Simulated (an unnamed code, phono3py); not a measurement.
# Thermal conductivity of KI

KI in the cubic space group Fm3̄m; a = 6.817 Å. LDA force constants from the unnamed code, conductivity by phono3py, at the computed lattice constants; third-order terms from a 3 × 3 × 3 supercell, between atoms up to 5.0 Å apart, 15 × 15 × 15 phonon wavevectors.

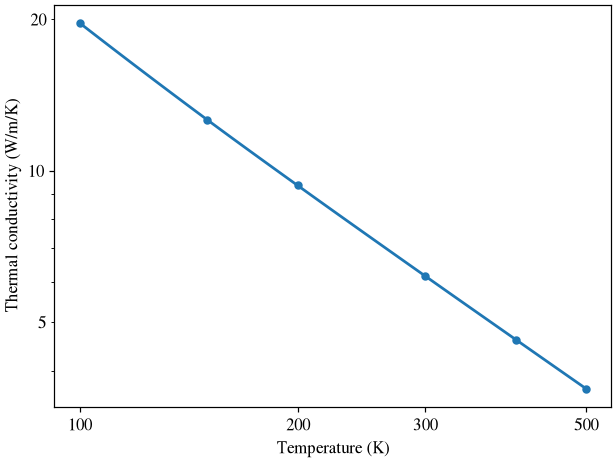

At 300 K the lattice conducts 6.2 W/m/K. From 300 K up the conductivity falls as T to the power −1.01, close to the 1/T that scattering between three phonons gives. Three-phonon scattering and scattering by natural isotopes are included in the relaxation-time approximation, which counts normal processes as resistive and so tends to lie low. Four-phonon processes, which would lower the values, aren't included, nor are surfaces and defects, which limit real samples at low temperature.

What the underlying runs cost (LDA, KI, 2 atoms in the unit cell, third-order supercell 3×3×3, dense mesh 15×15×15), all on 16 threads of Arm Neoverse V2, shared host:

| program | run | k-mesh | cutoff | q-mesh | supercell | wall time |
| --- | --- | --- | --- | --- | --- | --- |
| unnamed code | finite-displacement phonons and thermal conductivity | 6×6×6 | 420 eV | 6×6×6 | – | 40 min |
| phono3py | three-phonon scattering from given force constants | – | – | – | 6×6×6 | 6.3 s |
